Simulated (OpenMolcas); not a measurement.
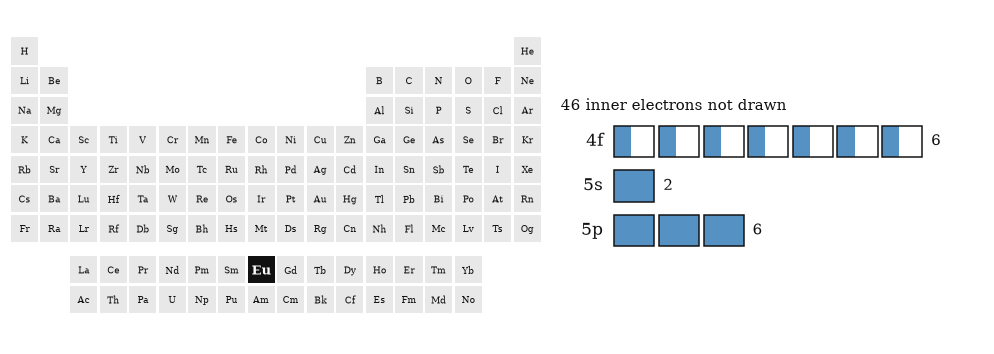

Fig. 1: Left, the place of europium in the periodic table; right, the outer shells of the leading configuration of the lowest level: a box for each of the 2l + 1 orbitals, shaded by the share of the shell that is filled, with the electron count at the right.

**Multiconfigurational calculation for Eu³⁺ (part 1 of 2)**

- system: Eu³⁺, among 8 point charges of −2 e at 2.66 Å, hexagonal bipyramid (D6h), axial distortion 0.87, whose field is part of the energies.
- method: state-averaged CASSCF, active space 6 electrons in the shell 4f, basis ANO-RCC-VDZP, DKH2 scalar Hamiltonian, spin-orbit coupling by RASSI with atomic mean-field integrals (OpenMolcas)

The input:
```
&GATEWAY
Coord
1

Eu 0.0 0.0 0.0
Basis=ANO-RCC-VDZP
Group=XYZ
NoMove
AngMom=0.0 0.0 0.0
AMFI
XField
4 Angstrom 0
2.660000 0.000000 0.000000 -2.000000
1.330000 2.303628 0.000000 -2.000000
1.330000 -2.303628 0.000000 -2.000000
0.000000 0.000000 2.314200 -2.000000
&SEWARD
&RASSCF
FileOrb=start.orb
Symmetry=1
Spin=7
nActEl=6 0 0
Inactive=15 12
Ras2=0 7
CIRoot=7 7 1
SDav=7
CIMx=300
Iter=120 100
PrWF=0.3
OrbListing=Nothing
MaxOrb=0
>>> COPY $Project.JobIph JOB001
&RASSCF
FileOrb=start.orb
Symmetry=1
Spin=5
nActEl=6 0 0
Inactive=15 12
Ras2=0 7
CIRoot=140 140 1
SDav=140
CIMx=300
Iter=120 100
PrWF=0.3
OrbListing=Nothing
MaxOrb=0
CIOnly
>>> COPY $Project.JobIph JOB002
&RASSCF
FileOrb=start.orb
Symmetry=1
Spin=3
nActEl=6 0 0
Inactive=15 12
Ras2=0 7
CIRoot=162 162 1
SDav=588
CIMx=300
Iter=120 100
PrWF=0.3
OrbListing=Nothing
MaxOrb=0
CIOnly
>>> COPY $Project.JobIph JOB003
&RASSI
NrOfJobIphs=2 7 77
1 2 3 4 5 6 7
1 2 3 4 5 6 7 8 9 10 11 12 13 14 15 16 17 18 19 20 21 22 23 24 25 26 27
28 29 30 31 32 33 34 35 36 37 38 39 40 41 42 43 44 45 46 47 48 49 50 51
52 53 54 55 56 57 58 59 60 61 62 63 64 65 66 67 68 69 70 71 72 73 74 75
76 77
IphNames
JOB001
JOB002
EJob
SpinOrbit
DIPRint=1.0
SOCoupling=1000.0
Subsets=2
Property=9
'ANGMOM' 1 'ANGMOM' 2 'ANGMOM' 3 'MLTPL  1' 1 'MLTPL  1' 2 'MLTPL  1' 3
'AMFI' 1 'AMFI' 2 'AMFI' 3
SOProperty=3
'ANGMOM' 1 'ANGMOM' 2 'ANGMOM' 3
```

The file start.orb holds starting orbitals from an earlier step. A driver script formed the levels outside the program, from RASSI's spin-orbit matrix and the active-space energies, averaged over the components of each term or state.

Hardware: 1 thread of Intel Xeon (Granite Rapids), 144 GiB of memory available, shared host.

Run as:
```bash
OMP_NUM_THREADS=1 MOLCAS_MEM=2252 MOLCAS_PROJECT=a pymolcas a.inp > a.log  # once for each step of the input, in one work folder
```

Log (extracts):
```
--- SEWARD ---
Basis set label: EU.ANO-RCC...7S6P4D2F1G.

      Electronic valence basis set:
      ------------------
      Associated Effective Charge  63.000000 au
      Associated Actual Charge     63.000000 au
      Nuclear Model: Point charge

      Shell  nPrim  nBasis  Cartesian Spherical Contaminant
         s      25       7        X
         p      22       6        X
         d      15       4                 X
         f      11       2                 X
         g       4       1                 X
                  Relativistic Douglas-Kroll-Hess integrals:
                    - DKH order of Hamiltonian: 2
                    - DKH order of Properties : 0
                  Atomic mean-field integrals
--- RASSCF ---
Wave function specifications:
      -----------------------------

      Number of closed shell electrons          54
      Number of electrons in active shells       6
      Max number of holes in RAS1 space          0
      Max nr of electrons in RAS3 space          0
      Number of inactive orbitals               27
      Number of active orbitals                  7
      Number of secondary orbitals              34
      Spin quantum number                      3.0
      State symmetry                             1
Orbital specifications:
      -----------------------

      Symmetry species                           1   2
                                                ag  au
      Frozen orbitals                            0   0
      Inactive orbitals                         15  12
      Active orbitals                            0   7
      RAS1 orbitals                              0   0
      RAS2 orbitals                              0   7
      RAS3 orbitals                              0   0
      Secondary orbitals                        21  13
      Deleted orbitals                           0   0
      Number of basis functions                 36  32
      Number of CSFs                             7
      Number of root(s) required                 7
      Iter CI   SX   CI       RASSCF       Energy    max ROT     max BLB   max BLB  Level Ln srch  Step   QN
          iter iter root      energy       change     param      element    value   shift minimum  type update
 Nr of preliminary CI iterations:   1
      Total energies have been shifted. Add               -10000.00 au
        1   1    9    0  -843.27452534    0.00E+00  -9.56E-02   12  25 2 -3.05E-01*  0.00   0.00    SX    NO
        2   1   10    0  -843.38260461   -1.08E-01* -7.03E-02   13  26 1 -1.50E-01*  0.37   0.00    SX    NO
        3   1   10    0  -843.41786234   -3.53E-02* -4.40E-02    8  24 2  9.76E-02*  0.09   0.00    SX    NO
        4   1   10    0  -843.42578939   -7.93E-03* -3.29E-02   12  25 2  6.36E-02*  0.28   0.00    SX    NO
        5   1   10    0  -843.43145452   -5.67E-03* -1.23E-02    9  25 2  4.65E-02*  0.14   0.60    LS   YES
        6   1    8    0  -843.43631555   -4.86E-03* -2.57E-03    9  25 2  5.01E-03*  0.19   1.07    QN   YES
        7   1    8    0  -843.43634199   -2.64E-05* -1.68E-03   16  22 2  5.35E-04*  0.20   0.97    QN   YES
        8   1    8    0  -843.43634246   -4.74E-07*  6.70E-04   16  22 2 -3.55E-04*  0.20   0.60    QN   YES
        9   1    6    0  -843.43634285   -3.85E-07*  3.09E-05   12  22 2  2.92E-05   0.20   1.01    QN   YES
       10   1    5    0  -843.43634285   -1.93E-09   1.34E-05   12  22 2  8.37E-06   0.20   0.88    QN   YES
      Convergence after 10 iterations
       11   1    5    0  -843.43634285   -3.51E-10   1.34E-05   12  25 2 -1.14E-06   0.20   0.88    QN   YES
      Natural orbitals and occupation numbers for root  1
      sym 2:   1.000000   1.000000   1.000000   0.000000   1.000000   1.000000   1.000000
      Natural orbitals and occupation numbers for root  2
      sym 2:   1.000000   1.000000   1.000000   1.000000   1.000000   1.000000   0.000000
      Natural orbitals and occupation numbers for root  3
      sym 2:   0.000000   1.000000   1.000000   1.000000   1.000000   1.000000   1.000000
::    RASSCF root number  1 Total energy: -10843.43768600
::    RASSCF root number  2 Total energy: -10843.43713382
::    RASSCF root number  3 Total energy: -10843.43661048
::    RASSCF root number  4 Total energy: -10843.43648706
::    RASSCF root number  5 Total energy: -10843.43648706
::    RASSCF root number  6 Total energy: -10843.43499776
::    RASSCF root number  7 Total energy: -10843.43499776
--- RASSCF ---
Wave function specifications:
      -----------------------------

      Number of closed shell electrons          54
      Number of electrons in active shells       6
      Max number of holes in RAS1 space          0
      Max nr of electrons in RAS3 space          0
      Number of inactive orbitals               27
      Number of active orbitals                  7
      Number of secondary orbitals              34
      Spin quantum number                      2.0
      State symmetry                             1
Orbital specifications:
      -----------------------

      Symmetry species                           1   2
                                                ag  au
      Frozen orbitals                            0   0
      Inactive orbitals                         15  12
      Active orbitals                            0   7
      RAS1 orbitals                              0   0
      RAS2 orbitals                              0   7
      RAS3 orbitals                              0   0
      Secondary orbitals                        21  13
      Deleted orbitals                           0   0
      Number of basis functions                 36  32
      Number of CSFs                           140
      Number of root(s) required               140
      Iter CI   SX   CI       RASSCF       Energy    max ROT     max BLB   max BLB  Level Ln srch  Step   QN
          iter iter root      energy       change     param      element    value   shift minimum  type update
 Nr of preliminary CI iterations:   1
        1   1    0    0-10843.21282506    0.00E+00   0.00E+00   14  27 2 -1.74E-02*  0.00   0.00    SX    NO
      Natural orbitals and occupation numbers for root  1
      sym 2:   0.925743   0.893205   0.776996   0.914027   0.826405   0.761903   0.901721
      Natural orbitals and occupation numbers for root  2
      sym 2:   0.921697   0.892765   0.780677   0.761964   0.819826   0.914405   0.908666
      Natural orbitals and occupation numbers for root  3
      sym 2:   0.784083   0.899217   0.904447   0.835144   0.904635   0.920015   0.752458
::    RASSCF root number  1 Total energy: -10843.32585967
::    RASSCF root number  2 Total energy: -10843.32585967
::    RASSCF root number  3 Total energy: -10843.32561569
::    RASSCF root number  4 Total energy: -10843.32561569
::    RASSCF root number  5 Total energy: -10843.32535554
::    RASSCF root number  6 Total energy: -10843.31092742
::    RASSCF root number  7 Total energy: -10843.31092742
::    RASSCF root number  8 Total energy: -10843.31087042
::    RASSCF root number  9 Total energy: -10843.31085990
::    RASSCF root number 10 Total energy: -10843.31051205
::    RASSCF root number 11 Total energy: -10843.31051205
::    RASSCF root number 12 Total energy: -10843.31005395
::    RASSCF root number 13 Total energy: -10843.31005395
::    RASSCF root number 14 Total energy: -10843.30995208
::    RASSCF root number 15 Total energy: -10843.30976689
::    RASSCF root number 16 Total energy: -10843.30921551
::    RASSCF root number 17 Total energy: -10843.30921551
::    RASSCF root number 18 Total energy: -10843.30875896
::    RASSCF root number 19 Total energy: -10843.30875896
::    RASSCF root number 20 Total energy: -10843.30859393
::    RASSCF root number 21 Total energy: -10843.30821165
::    RASSCF root number 22 Total energy: -10843.30821165
::    RASSCF root number 23 Total energy: -10843.30436511
::    RASSCF root number 24 Total energy: -10843.30428914
::    RASSCF root number 25 Total energy: -10843.30428914
::    RASSCF root number 26 Total energy: -10843.30415742
::    RASSCF root number 27 Total energy: -10843.30415742
::    RASSCF root number 28 Total energy: -10843.30361099
::    RASSCF root number 29 Total energy: -10843.30361099
::    RASSCF root number 30 Total energy: -10843.30331631
--- RASSCF ---
Wave function specifications:
      -----------------------------

      Number of closed shell electrons          54
      Number of electrons in active shells       6
      Max number of holes in RAS1 space          0
      Max nr of electrons in RAS3 space          0
      Number of inactive orbitals               27
      Number of active orbitals                  7
      Number of secondary orbitals              34
      Spin quantum number                      1.0
      State symmetry                             1
Orbital specifications:
      -----------------------

      Symmetry species                           1   2
                                                ag  au
      Frozen orbitals                            0   0
      Inactive orbitals                         15  12
      Active orbitals                            0   7
      RAS1 orbitals                              0   0
      RAS2 orbitals                              0   7
      RAS3 orbitals                              0   0
      Secondary orbitals                        21  13
      Deleted orbitals                           0   0
      Number of basis functions                 36  32
      Number of CSFs                           588
      Number of root(s) required               162
      Iter CI   SX   CI       RASSCF       Energy    max ROT     max BLB   max BLB  Level Ln srch  Step   QN
          iter iter root      energy       change     param      element    value   shift minimum  type update
 Nr of preliminary CI iterations:   1
        1   1    0    0-10843.20527677    0.00E+00   0.00E+00   14  27 2 -1.91E-02*  0.00   0.00    SX    NO
      Natural orbitals and occupation numbers for root  1
      sym 2:   0.877330   0.867227   0.864901   0.830567   0.869815   0.866726   0.823435
      Natural orbitals and occupation numbers for root  2
      sym 2:   0.877338   0.865884   0.869736   0.868038   0.864979   0.830597   0.823428
      Natural orbitals and occupation numbers for root  3
      sym 2:   0.878851   0.866205   0.862450   0.829156   0.862450   0.866205   0.834684
::    RASSCF root number  1 Total energy: -10843.23216448
::    RASSCF root number  2 Total energy: -10843.23216448
::    RASSCF root number  3 Total energy: -10843.23215148
::    RASSCF root number  4 Total energy: -10843.22710729
::    RASSCF root number  5 Total energy: -10843.22708009
::    RASSCF root number  6 Total energy: -10843.22708009
::    RASSCF root number  7 Total energy: -10843.22701265
::    RASSCF root number  8 Total energy: -10843.22701265
::    RASSCF root number  9 Total energy: -10843.22701148
::    RASSCF root number 10 Total energy: -10843.22701148
::    RASSCF root number 11 Total energy: -10843.22696640
::    RASSCF root number 12 Total energy: -10843.22690297
::    RASSCF root number 13 Total energy: -10843.22690297
::    RASSCF root number 14 Total energy: -10843.22680792
::    RASSCF root number 15 Total energy: -10843.22676876
::    RASSCF root number 16 Total energy: -10843.22667165
::    RASSCF root number 17 Total energy: -10843.22667165
::    RASSCF root number 18 Total energy: -10843.22658643
::    RASSCF root number 19 Total energy: -10843.22654057
::    RASSCF root number 20 Total energy: -10843.22654057
::    RASSCF root number 21 Total energy: -10843.22653199
::    RASSCF root number 22 Total energy: -10843.22653199
::    RASSCF root number 23 Total energy: -10843.22646576
::    RASSCF root number 24 Total energy: -10843.22644633
::    RASSCF root number 25 Total energy: -10843.22644633
::    RASSCF root number 26 Total energy: -10843.22642023
::    RASSCF root number 27 Total energy: -10843.22294040
::    RASSCF root number 28 Total energy: -10843.22291687
::    RASSCF root number 29 Total energy: -10843.22282678
::    RASSCF root number 30 Total energy: -10843.22282678
```

(Continued in part 2.) Outcome of the run: converged.

The OpenMolcas run behind this took 45 s (wall time) on one thread of Intel Xeon 6975P-C (Granite Rapids). The machine was shared with other jobs.
